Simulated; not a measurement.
# Counting the atoms in a cell of CaGa₄

CaGa₄ (space group I4/mmm, No. 139), with a = 4.304 Å and c = 10.585 Å. This is the relaxed structure, by PBEsol.

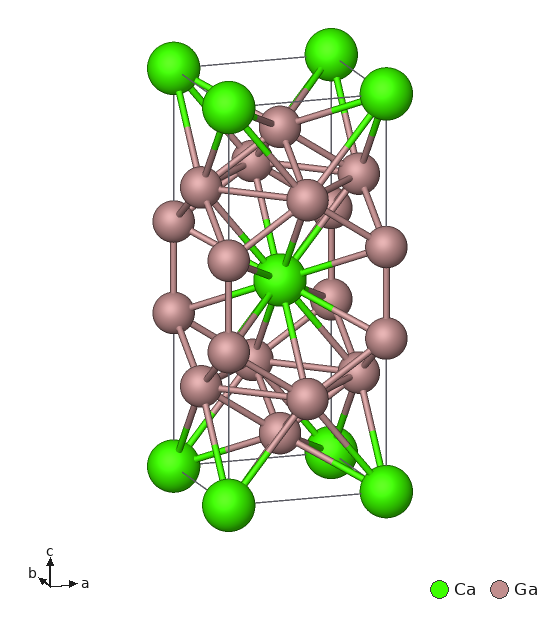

The picture shows more atoms than one cell owns: a corner is shared by eight cells, an edge by four and a face by two. That gives:

| element | place | drawn | share of each | atoms |
| --- | --- | --- | --- | --- |
| Ca | at a corner | 8 | 1/8 | 1 |
| Ca | inside | 1 | 1 | 1 |
| Ga | on an edge | 8 | 1/4 | 2 |
| Ga | on a face | 8 | 1/2 | 4 |
| Ga | inside | 2 | 1 | 2 |

So the cell holds 2 Ca and 8 Ga, which is two formula units of CaGa₄.

Its volume is 196.05 Å³ and the atoms in it weigh 637.94 u, so the density is 637.94 × 1.6605 / 196.05 = 5.40 g/cm³.

The run says nothing on whether this crystal structure is the stable one.

Cost of the run (cell relaxation, PBEsol, CaGa4, 5 atoms, k-mesh 13×13×13, cutoff 420 eV): 2.5 min of wall time on 1 thread of Arm Neoverse V1, shared host.
